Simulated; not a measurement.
**NH₃: single-point calculation**

NH₃, computed with RKS r2SCAN-D4/def2-TZVPP.

The geometry comes from this level: PBE0-D4/def2-TZVP.

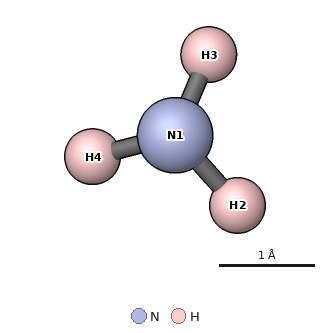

Figure 1. The structure (ball-and-stick view, seen on its broad side; atoms are numbered from 1 in the order of the input). Bond lengths as drawn: H–N 1.01 Å.

### Key numbers

| quantity | value |
| --- | --- |
| outcome | converged |
| total energy | −1538.7674 eV |
| mean-field energy | −1538.7647 eV |
| dispersion energy | −0.0027 eV |
| SCF solution under orbital rotations | stable |
| hardware | 4 threads of Arm Neoverse V2, 23 GiB of memory available, shared host |
| peak memory | 0.42 GiB |

### Input file
```yaml
crystal:
  periodic: [false, false, false]
  atoms:
    - {symbol: N, position_ang: [-0.064852, 0.916342, 0.471303]}
    - {symbol: H, position_ang: [-0.037752, 1.602762, -0.272485]}
    - {symbol: H, position_ang: [0.863563, 0.876560, 0.873286]}
    - {symbol: H, position_ang: [-0.683549, 1.277395, 1.186840]}
basis:
  gaussian: {orbitals: def2-TZVPP}
hamiltonian: {xc: r2scan, dispersion: d4}
```

Launched with:
```bash
dft run in.yaml --threads 4 --pin off --events-out ev --progress --plain --max-ram 9574MiB
```

### Log
```
Functional definition: r2SCAN
  name "r2SCAN"
  cite "Furness, Kaplan, Ning, Perdew & Sun, J. Phys. Chem. Lett. 11, 8208 (2020) doi:10.1021/acs.jpclett.0c02405"
  cite "Furness, Kaplan, Ning, Perdew & Sun, J. Phys. Chem. Lett. 11, 9248 (2020) doi:10.1021/acs.jpclett.0c03077"
  parent r2scan
  parameter k0 = 0.174
  parameter k1 = 0.065
  parameter a1 = 4.9479
  exchange = r2scan_x(k0 = k0, k1 = k1, a1 = a1)
  correlation = r2scan_c
332 factors; their error is unknown
mean field evaluation 1: about -1531.9714 eV, gradient 6.1e1 eV
mean field evaluation 2: about -1522.7375 eV, gradient 8.5e1 eV
mean field evaluation 4: about -1538.7678 eV, gradient 5.5e-1 eV
mean field evaluation 8: about -1538.7646 eV, gradient 2.1e-1 eV
mean field -1538.76466394 eV, -56.5485583877 hartree, gradient 3.0e-5 eV, S^2 0.000000; 0 other end points of the search recorded, 0 dependent functions left out
reference -1538.76467040 eV, -56.5485586249 hartree; 5, 5 occupied and 68, 68 virtual orbitals, 332 factors
Total energy: -1538.76738312 eV, -56.5486583155 hartree
```

Cost: the r2SCAN-D4/def2-TZVPP run behind this (4 atoms in its input) took 0.45 s on 4 threads of Arm Neoverse V2. The machine was shared, so the time is rough. The program was a development build.
